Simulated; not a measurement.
# Ga2Se3 (Cc): G0W0 under other settings

A base run on Ga2Se3 (Cc), then changed inputs.

Calculated with an electronic-structure code; G0W0 on LDA, plane waves, PAW; PAW set soft_1.

**1. Set-up**

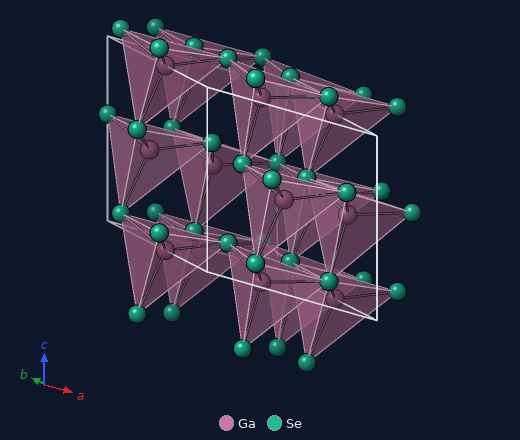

Start, viewed slightly off an axis; gallium pink, selenium teal. This picture shows the conventional cell, with its axes. Some periodic images of atoms are drawn too.

As a file:

```cif
data_structure
_symmetry_space_group_name_H-M 'P 1'
_symmetry_Int_Tables_number 1
_cell_length_a 6.7097
_cell_length_b 6.7097
_cell_length_c 6.6600
_cell_angle_alpha 98.879
_cell_angle_beta 98.879
_cell_angle_gamma 120.489
_cell_volume 245.56
loop_
_atom_site_label
_atom_site_type_symbol
_atom_site_fract_x
_atom_site_fract_y
_atom_site_fract_z
_atom_site_occupancy
Ga1 Ga 0.21310 0.72670 0.99670 1
Ga2 Ga 0.72670 0.21310 0.49670 1
Ga3 Ga 0.57980 0.42020 0.00000 1
Ga4 Ga 0.42020 0.57980 0.50000 1
Se5 Se 0.61610 0.10170 0.10730 1
Se6 Se 0.10170 0.61610 0.60730 1
Se7 Se 0.25040 0.41400 0.11160 1
Se8 Se 0.41400 0.25040 0.61160 1
Se9 Se 0.94810 0.78950 0.13680 1
Se10 Se 0.78950 0.94810 0.63680 1
```

The cell and positions come from the Crystallography Open Database and are kept as given unless a step says otherwise.

**2. The base run: 2×2×2 mesh, 476 empty bands, screening to 90 eV, PAW set soft_1 files**

Now the one-shot GW correction: screening in the RPA, then the self-energy of the levels asked for. This step takes PAW set soft_1 files.

Contents of input.yaml:

```yaml
crystal:
  lattice:
    - [3.33, -5.825, 0.0]
    - [3.33, 5.825, 0.0]
    - [-2.0713146338, 0.0, 6.3297121331]
  atoms:
    - { symbol: Ga, position: [0.2131, 0.7267, 0.9967] }
    - { symbol: Ga, position: [0.7267, 0.2131, 0.4967] }
    - { symbol: Ga, position: [0.5798, 0.4202, 0.0] }
    - { symbol: Ga, position: [0.4202, 0.5798, 0.5] }
    - { symbol: Se, position: [0.6161, 0.1017, 0.1073] }
    - { symbol: Se, position: [0.1017, 0.6161, 0.6073] }
    - { symbol: Se, position: [0.2504, 0.414, 0.1116] }
    - { symbol: Se, position: [0.414, 0.2504, 0.6116] }
    - { symbol: Se, position: [0.9481, 0.7895, 0.1368] }
    - { symbol: Se, position: [0.7895, 0.9481, 0.6368] }
kpoints:
  mp_grid: { grid: [2, 2, 2] }
hamiltonian:
  xc: lda
  pseudopotentials: { kind: paw, paw: { folder: soft_1 }, xc_functional: pbe }
scf:
  occupations: { method: fixed }
gw:
  n_empty_bands: 476
  ecut_chi: 90
  qp_bands: [v3, c3]
  qp_kpoints: band_edges
  screening: { model: contour_deformation }
```

Run with:

```bash
$ dft run input.yaml --threads 3 --pin off --max-ram 92160MiB --backend cuda --events-out ev --progress --plain --runs-dir out --devices 1 --max-vram 13GiB
```

Numbers of over 12 decimals in the logs are rounded to 6 here.

Output:

```text
GPUs: using 1 of 1 available (devices: 1).
Engine: dft, x86_64-unknown-linux-gnu
Pseudopotentials: kind: paw
Pseudopotential: Ga, paw, valence charge 13, recommended cutoff 420 eV (normal), soft_1/Ga.paw
Pseudopotential: Se, paw, valence charge 16, recommended cutoff 420 eV (normal), soft_1/Se.paw
Functional definition: SPW92
  exchange = slater_x
  correlation = pw_c
device memory: the entry about to start is reckoned to put 4.4 GiB on a device that reports 37.1 GiB free (of which the cap on the GPU budget leaves the run 13.0 GiB)
GPU FFT provider: cuFFT
GPU libraries: cuBLAS 13.8.2, cuFFT 12.4.0, cuSOLVER 12.3.4
Crystal: 10 atoms, lattice volume = 245.558 Å³
Basis set: ecut = 420 eV, 4803 PW (Γ)
Bands: 89, of which v1, the nominal top of the filled ones, is band 74 counted from 1 (73 counted from 0)
Symmetry: 2 space group operations
Space group: Cc (ITA 9), of the structure as read, at distance tolerance 6.3e-5 Å
k-points: 6 of 8
Non-local potential: Ga, projectors of the file, l = 0: 2, l = 1: 2, l = 2: 3, l = 3: 1
Non-local potential: Se, projectors of the file, l = 0: 2, l = 1: 2, l = 2: 3, l = 3: 1
PAW form: soft (Blöchl's): semilocal exchange-correlation on the pseudo side does not see the compensation charge
PAW frozen core: Ga, regenerated for the run's functional, and the local potential with it (the file was generated under x = pbe(κ = 0.804, μ = 0.219515), c = pbe(β = 0.066725))
PAW frozen core: Se, regenerated for the run's functional, and the local potential with it (the file was generated under x = pbe(κ = 0.804, μ = 0.219515), c = pbe(β = 0.066725))
PAW one-centre angular grid: Ga, 590 points (default); XC on 64 Gauss nodes
PAW one-centre angular grid: Se, 590 points (default); XC on 64 Gauss nodes
Initial density: superposition of atomic densities (chi_scale 0.1, normalization cell, long waves kept (reshape's long-wave potential 0.06 eV rms))
Initial wavefunctions: pseudopotential atomic-orbital guess
GPU buffer pool allocated for 91125 grid points (all kernels)
GPU transforms: local potential and band sums: pruned to the plane-wave sphere, on 45×45×45
Functional: x = slater, c = lda
SCF iter   1: F=—  HF=-47135.057170 eV  |F-HF|=—  |Δ(HF+E_count)|=         —  Δρ=5.39e-2  dr2=6.34e0  ethr=3.10e-3  ⟨swp⟩=4.3  Hψ=1639  notcnv=0  defer=77
preconditioner: auto → Resta (q_TF=auto, 2.508 Å⁻¹)  ε∞=3.1  [insulator: Δε(μ)=0.953 eV  Ē_g=15.196 eV  n_scr=64 (ndim 8)  ℏωp=22.2 eV  f_vac=0.016  ε∞_Penn≈3.1]
SCF iter   2: F=—  HF=-47133.235446 eV  |F-HF|=—  |Δ(HF+E_count)|=    1.82e0  Δρ=2.22e-2  dr2=8.97e-1  ethr=3.10e-3  ⟨swp⟩=2.0  Hψ=908  notcnv=0  defer=68
SCF iter   3: F=—  HF=-47132.787217 eV  |F-HF|=—  |Δ(HF+E_count)|=   4.48e-1  Δρ=9.70e-3  dr2=1.81e-1  ethr=6.06e-4  ⟨swp⟩=2.0  Hψ=751  notcnv=0  defer=73
[...]
NSCF: frozen V_eff on 1 k-points
device memory: the entry about to start is reckoned to put 1.4 GiB on a device that reports 37.1 GiB free (of which the cap on the GPU budget leaves the run 13.0 GiB)
NSCF: frozen V_eff on 1 k-points
SCF converged after 10 iterations
Free energy (F): -47132.699844 eV
Harris-Foulkes:  -47132.699844 eV  (|F-HF|=4.51e-10)
Internal energy: -47132.699844 eV  (E = F + TS)
E sigma→0 (E₀):  -47132.699844 eV
Fermi energy:    6.523452 eV
--- Per-component energies (eV) ---
  E_band       = -2747.432410
  E_kinetic    = 1114.520836
  E_local      = -23004.440634  (includes V_loc(G=0)·N_el)
  E_nonlocal   = -2465.098676
  E_hartree    = 12593.875420
  E_xc         = -758.751613
  E_vxc        = -766.461892  (∫ρ·V_xc dr)
  E_paw        = -19941.185069  (= ΣΔE_a)
  E_vpaw       = -2813.701982  (= ΣTr[D̂ρ^β])
  E_aug_tail   = -0.003135  (compensation charges beyond the density's cutoff)
  E_ewald      = -14691.835058
  E_core_change = 20.218085  (= ΣΔE_core)
  E_smearing   = -0.000000  (= −TS)
  E_closure    = -0.000000  (closes the sum)
  Σ components = -47132.699844   (vs F -47132.699844, Δ=0.00e0)
--- Band table (eV; the first three rows and the last of 6) ---
  k-point 0: bands = [... 70 lower, 5.5340, 6.0110, 6.3323, 6.5235, 7.5012, 8.1169, 8.9130, 9.3768, ... 11 higher]
  k-point 1: bands = [... 70 lower, 5.5777, 5.5777, 6.1077, 6.1077, 8.5353, 8.5353, 9.1811, 9.1811, ... 11 higher]
  k-point 2: bands = [... 70 lower, 4.8549, 5.0578, 5.5858, 6.3303, 8.8471, 9.0005, 9.1041, 9.6574, ... 11 higher]
  k-point 5: bands = [... 70 lower, 4.7636, 4.7636, 5.6638, 5.6638, 9.0590, 9.0590, 9.2421, 9.2421, ... 11 higher]
--- G₀W₀: contour deformation, 7 samples at zero and on the imaginary axis and 1 off it, 8 q-points, 476 empty bands' worth ---
  eigenvalues of the whole cell's RPA ε∞ on this k-mesh (on a slab, of 1 + 4πα/V) = 13.1869, 15.1813, 20.5375; static W/v taken at q = 0 is 0.062130
  gw.qp_kpoints: band_edges: 6 of 6 stored k-points solved, in 1 pass; an edge of the gap read off the rows below is read off those points alone
    ik  band        ε_KS         Σx   Σc(E_QP)       V_xc       Z   E_QP_lin       E_QP  E_QP is
     0    72      6.0110   -18.5813     1.9640   -16.3620  0.7325     5.7531     5.7557  root
     0    73      6.3323   -18.2063     2.0247   -15.9099  0.7269     6.0575     6.0607  root
     0    74      6.5235   -18.0978     2.0800   -15.7292  0.7246     6.2313     6.2349  root
     0    75      7.5012   -10.3650    -3.8245   -14.8601  0.7527     8.1964     8.1717  root
     0    76      8.1169    -9.6685    -3.9233   -14.2182  0.7514     8.7642     8.7433  root
     0    77      8.9130    -8.3606    -4.1570   -13.0355  0.7502     9.4446     9.4309  root
     1    72      5.5777   -18.1804     2.0791   -15.8281  0.7283     5.3013     5.3044  root
     1    73      6.1077   -17.8183     2.1785   -15.3366  0.7205     5.8002     5.8046  root
[...]
5    74      5.6638   -17.0760     2.3421   -14.4064  0.7076     5.3303     5.3364  root
     5    75      9.0590    -9.4033    -4.0752   -14.0673  0.7475     9.6664     9.6478  root
     5    76      9.0590    -9.4033    -4.0752   -14.0673  0.7475     9.6664     9.6478  root
     5    77      9.2421   -10.3396    -4.1003   -15.0617  0.7407     9.8854     9.8640  root
```

The job ended after 22 s (1 × NVIDIA H100 80GB HBM3 (shared by 6 runs) with 3 threads of AMD EPYC 7R13 (Zen 3), shared host; peak memory 1.7 GiB).

In the SCF lines HF is the Harris–Foulkes energy and dr2 the Hartree energy of the density residual, in eV; the loop may stop once dr2 is under the threshold and the program's other checks hold. Hψ counts applications of the Hamiltonian.

This step gave:

| Item | Value |
| --- | --- |
| bands summed | 550 |
| RPA ε∞ on this mesh (eigenvalues) | 13.19, 15.18, 20.54 |
| plane waves in the screening matrix | 471 |
| q-points in the mesh | 8 |
| G0W0 gap on the mesh | 1.937 eV |
| k of the valence top | 0, 0, 0 |
| k of the conduction bottom | 0, 0, 0 |
| starting gap on the mesh | 0.9778 eV |
| Z at the valence top | 0.7246 |
| Z at the conduction bottom | 0.7527 |
| least direct G0W0 gap on the computed points | 1.937 eV |

The gap on the mesh goes from 0.98 eV to 1.94 eV, a correction of +0.96 eV. Between the two edge states, bare exchange in place of the xc potential would open the gap by 6.86 eV, and correlation takes back 5.90 eV.

**3. Variant: coarser q mesh**

input.yaml, as its differences from that of step 2:

```diff
@@ -24,4 +24,4 @@
 gw:
-  n_empty_bands: 476
-  ecut_chi: 90
+  n_empty_bands: 557
+  ecut_chi: 100
   qp_bands: [v3, c3]
@@ -29 +29,2 @@
   screening: { model: contour_deformation }
+  q_mesh: [1, 1, 1]
```

Output:

```text
GPUs: using 1 of 1 available (devices: 1).
[...]
GPU FFT provider: cuFFT
GPU libraries: cuBLAS 13.8.2, cuFFT 12.4.0, cuSOLVER 12.3.4
Crystal: 10 atoms, lattice volume = 245.558 Å³
Basis set: ecut = 420 eV, 4803 PW (Γ)
Bands: 89, of which v1, the nominal top of the filled ones, is band 74 counted from 1 (73 counted from 0)
[... 1 set-up line as in the run before ...]
[...]
k-points: 6 of 8
[...]
GPU buffer pool allocated for 91125 grid points (all kernels)
[...]
SCF iter   1: F=—  HF=-47135.057170 eV  |F-HF|=—  |Δ(HF+E_count)|=         —  Δρ=5.39e-2  dr2=6.34e0  ethr=3.10e-3  ⟨swp⟩=4.3  Hψ=1639  notcnv=0  defer=77
[...]
SCF iter  10: F=-47132.699844 eV  HF=-47132.699844 eV  |F-HF|=4.51e-10  |Δ(HF+E_count)|=   5.38e-8  Δρ=2.41e-6  dr2=1.31e-8  ethr=6.76e-11  ⟨swp⟩=10.3  Hψ=2470  notcnv=0
SCF 1 converged in 10 iterations: F = -47132.699844 eV  dr2 = 1.31e-8
[...]
NSCF: frozen V_eff on 6 k-points
[...]
G₀W₀ screening: q 1/1
[... further progress lines ...]
[...]
SCF converged after 10 iterations
Free energy (F): -47132.699844 eV
[...]
Internal energy: -47132.699844 eV  (E = F + TS)
E sigma→0 (E₀):  -47132.699844 eV
Fermi energy:    6.523452 eV
[...]
--- Band table (eV; the first three rows and the last of 6) ---
  k-point 0: bands = [... 70 lower, 5.5340, 6.0110, 6.3323, 6.5235, 7.5012, 8.1169, 8.9130, 9.3768, ... 11 higher]
  k-point 1: bands = [... 70 lower, 5.5777, 5.5777, 6.1077, 6.1077, 8.5353, 8.5353, 9.1811, 9.1811, ... 11 higher]
  k-point 2: bands = [... 70 lower, 4.8549, 5.0578, 5.5858, 6.3303, 8.8471, 9.0005, 9.1041, 9.6574, ... 11 higher]
  k-point 5: bands = [... 70 lower, 4.7636, 4.7636, 5.6638, 5.6638, 9.0590, 9.0590, 9.2421, 9.2421, ... 11 higher]
[...]
bands read: the sum over 631 bands ends inside a degenerate multiplet in 2 slots, whose members it reads at an even weight; the widest, k=1: bands 631 to 632 (counted from 1) at 1/2 each
[...]
0    72      6.0110   -19.5733     2.9195   -16.3620  0.6906     5.7135     5.7194  root
     0    73      6.3323   -19.0601     2.8673   -15.9099  0.6879     6.0439     6.0495  root
     0    74      6.5235   -18.9268     2.8999   -15.7292  0.6865     6.2196     6.2258  root
     0    75      7.5012    -9.3676    -4.9579   -14.8601  0.7051     8.0594     8.0358  root
     0    76      8.1169    -8.8941    -4.8639   -14.2182  0.7049     8.5933     8.5770  root
     0    77      8.9130    -7.6662    -5.0045   -13.0355  0.7052     9.2875     9.2777  root
     1    72      5.5777   -18.9670     2.8692   -15.8281  0.6896     5.3030     5.3080  root
     1    73      6.1077   -18.5990     2.9570   -15.3366  0.6855     5.7956     5.8023  root
[...]
5    74      5.6638   -17.5810     2.8879   -14.4064  0.6844     5.3711     5.3771  root
     5    75      9.0590    -8.7855    -4.8747   -14.0673  0.7064     9.4785     9.4661  root
     5    76      9.0590    -8.7855    -4.8747   -14.0673  0.7064     9.4785     9.4661  root
     5    77      9.2421    -9.6783    -4.9264   -15.0617  0.7038     9.7154     9.6992  root
```

Wall time 14 s (1 × NVIDIA H100 80GB HBM3 (shared by 6 runs) with 3 threads); peak memory 1.5 GiB.

Against the base:

```
              setting  base    variant
          empty bands   476        557
screening cutoff (eV)    90        100
               q mesh     -  [1, 1, 1]
```

```
                                    quantity  variant   base
                    starting gap on the mesh    0.978  0.978
                        G0W0 gap on the mesh    1.810  1.937
least direct G0W0 gap on the computed points    1.810  1.937
                        Z at the valence top    0.687  0.725
                  Z at the conduction bottom    0.705  0.753
```

**4. Variant: larger pair-density box**

input.yaml, as its differences from that of step 3:

```diff
@@ -29,2 +29,2 @@
   screening: { model: contour_deformation }
-  q_mesh: [1, 1, 1]
+  ecutfock_ratio: 2
```

Output:

```text
GPUs: using 1 of 1 available (devices: 1).
[...]
GPU FFT provider: cuFFT
GPU libraries: cuBLAS 13.8.2, cuFFT 12.4.0, cuSOLVER 12.3.4
Crystal: 10 atoms, lattice volume = 245.558 Å³
Basis set: ecut = 420 eV, 4803 PW (Γ)
Bands: 89, of which v1, the nominal top of the filled ones, is band 74 counted from 1 (73 counted from 0)
[... 1 set-up line as in the run before ...]
[...]
k-points: 6 of 8
[...]
GPU buffer pool allocated for 91125 grid points (all kernels)
[...]
SCF iter   1: F=—  HF=-47135.057170 eV  |F-HF|=—  |Δ(HF+E_count)|=         —  Δρ=5.39e-2  dr2=6.34e0  ethr=3.10e-3  ⟨swp⟩=4.3  Hψ=1639  notcnv=0  defer=77
[...]
SCF iter  10: F=-47132.699844 eV  HF=-47132.699844 eV  |F-HF|=4.51e-10  |Δ(HF+E_count)|=   5.38e-8  Δρ=2.41e-6  dr2=1.31e-8  ethr=6.76e-11  ⟨swp⟩=10.3  Hψ=2470  notcnv=0
SCF 1 converged in 10 iterations: F = -47132.699844 eV  dr2 = 1.31e-8
[...]
G₀W₀ screening: q 1/6
[... further progress lines ...]
[...]
SCF converged after 10 iterations
Free energy (F): -47132.699844 eV
[...]
Internal energy: -47132.699844 eV  (E = F + TS)
E sigma→0 (E₀):  -47132.699844 eV
Fermi energy:    6.523452 eV
[...]
--- Band table (eV; the first three rows and the last of 6) ---
  k-point 0: bands = [... 70 lower, 5.5340, 6.0110, 6.3323, 6.5235, 7.5012, 8.1169, 8.9130, 9.3768, ... 11 higher]
  k-point 1: bands = [... 70 lower, 5.5777, 5.5777, 6.1077, 6.1077, 8.5353, 8.5353, 9.1811, 9.1811, ... 11 higher]
  k-point 2: bands = [... 70 lower, 4.8549, 5.0578, 5.5858, 6.3303, 8.8471, 9.0005, 9.1041, 9.6574, ... 11 higher]
  k-point 5: bands = [... 70 lower, 4.7636, 4.7636, 5.6638, 5.6638, 9.0590, 9.0590, 9.2421, 9.2421, ... 11 higher]
[...]
0    72      6.0110   -18.5813     1.9168   -16.3620  0.7322     5.7048     5.7086  root
     0    73      6.3323   -18.2063     1.9782   -15.9099  0.7265     6.0097     6.0142  root
     0    74      6.5235   -18.0978     2.0345   -15.7292  0.7242     6.1843     6.1894  root
     0    75      7.5012   -10.3650    -3.8674   -14.8601  0.7525     8.1492     8.1289  root
     0    76      8.1169    -9.6685    -3.9631   -14.2182  0.7513     8.7210     8.7036  root
     0    77      8.9130    -8.3606    -4.1898   -13.0355  0.7502     9.4097     9.3981  root
     1    72      5.5777   -18.1804     2.0332   -15.8281  0.7280     5.2542     5.2586  root
     1    73      6.1077   -17.8183     2.1344   -15.3366  0.7202     5.7546     5.7605  root
[...]
5    74      5.6638   -17.0760     2.3019   -14.4064  0.7073     5.2887     5.2961  root
     5    75      9.0590    -9.4033    -4.1140   -14.0673  0.7474     9.6247     9.6090  root
     5    76      9.0590    -9.4033    -4.1140   -14.0673  0.7474     9.6247     9.6090  root
     5    77      9.2421   -10.3396    -4.1430   -15.0617  0.7405     9.8391     9.8213  root
```

The job ended after 26 s (1 × NVIDIA H100 80GB HBM3 (shared by 6 runs) with 3 threads; peak memory 1.8 GiB).

The G0W0 gap on the mesh is 1.939 eV.

Against the base:

```
              setting  base  variant
          empty bands   476      557
screening cutoff (eV)    90      100
       ecutfock ratio     -        2
```

```
                                    quantity  variant   base
                    starting gap on the mesh    0.978  0.978
                        G0W0 gap on the mesh    1.939  1.937
least direct G0W0 gap on the computed points    1.939  1.937
                        Z at the valence top    0.724  0.725
                  Z at the conduction bottom    0.753  0.753
```

**5. Results**

```yaml
base: 1.94 eV, 22 s
coarser_q_mesh: 1.81 eV, 14 s
larger_pair_density_box: 1.94 eV, 26 s
```

**Reading.** Coarser q mesh: the gap moves by −0.13 eV; such settings are too crude to quote. The variant differs from the base in empty bands, screening cutoff and q mesh together, so the change can't be laid to one of them. Larger pair-density box: the gap moves by +0.003 eV. The variant differs from the base in empty bands, screening cutoff and ecutfock ratio together, so the change can't be laid to one of them. All runs here use a coarse mesh and modest cutoffs; they test settings and are not final values. The 2×2×2 mesh is coarse for this cell (its supercell is 13 Å along the shortest edge). The RPA ε∞ on it, from the LDA start, is 13.19, 15.18 and 20.54; such meshes misread the long-range screening, most where the gap is narrow. The many-body steps are scalar-relativistic: spin-orbit coupling is not in them.

[Paths, hosts, dates, memory and timing lines, banners, echoed tables and standing remarks are left out of the program output.]

[Logs are printed without paths, hosts, clocks, repeated set-up lines and the standing remarks that a program may print on its own settings, such as how far it seeks lower states.]

[Runs of the session that timed out or met a known fault of the program may be left out.]

[Cells called generated may have been cut or substituted from an entry of the Crystallography Open Database or the Materials Project.]

[Hosts, paths, dates, database ids (printed as entryN), source tags and the programs' standing remarks are cut or masked in the printed files.]
